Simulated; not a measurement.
# Optical response of HfSiO₄

Hafnon (HfSiO₄), space group I4₁/amd (No. 141); a = 6.572 Å and c = 5.963 Å. The response was computed with r²SCAN, from independent transitions between the bands, on a mesh of 6 × 6 × 6 k-points, with Gaussian lines of 0.17 eV full width.

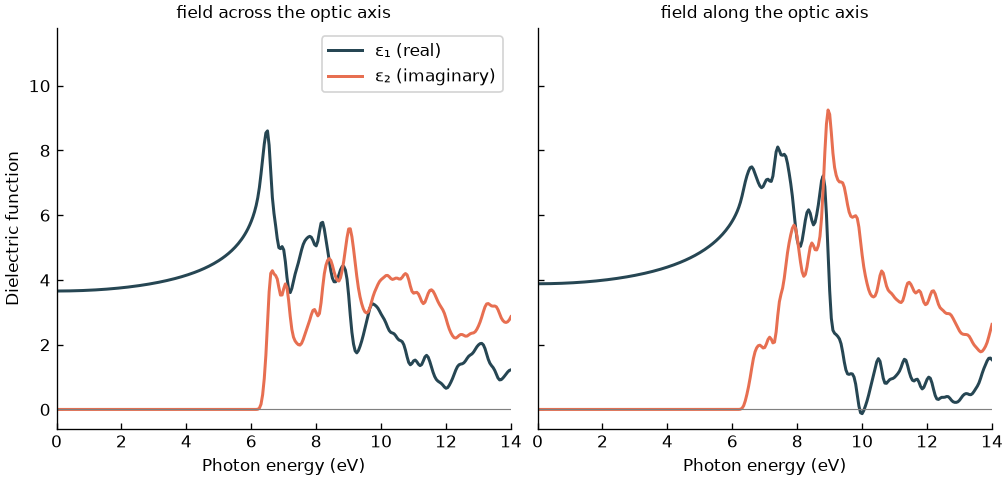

With the ions held still, the dielectric constant at zero frequency is 3.66 with the field across the optic axis; its root, 1.91, is the refractive index between the lattice vibrations and the gap. ε₂ is largest at 9.1 eV, where it reaches 5.58, with further clear peaks at 6.6, 8.4 and 10.8 eV. This ε₁ stays positive throughout the range shown. With the field along the optic axis, ε₁ starts from 3.88 (an index of 1.97). ε₂ is largest at 8.9 eV, where it reaches 9.25, with further clear peaks at 7.9, 10.6 and 11.4 eV. The smallest vertical gap on the mesh is 6.39 eV.

Small bumps, above all near the onset, can be left over from the k-mesh. No excitons are included, and in a crystal with so wide a gap they dominate the measured onset. Local fields are left out too. The smallest gap of all, 6.03 eV on the mesh, is indirect; the weak absorption that sets in there needs phonons and is missing here. r²SCAN as a rule gives too small gaps, so direct absorption probably starts at a higher energy in the real crystal. Spin–orbit coupling, sizeable for Hf, isn't included.

Measured cost: 78 s on 4 threads of Intel Xeon Platinum 8375C at 2.90GHz (Ice Lake), shared host (SCF and optical response, r2SCAN, HfSiO4, 12 atoms, k-mesh 5×5×5, cutoff 500 eV, dense mesh 6×6×6).
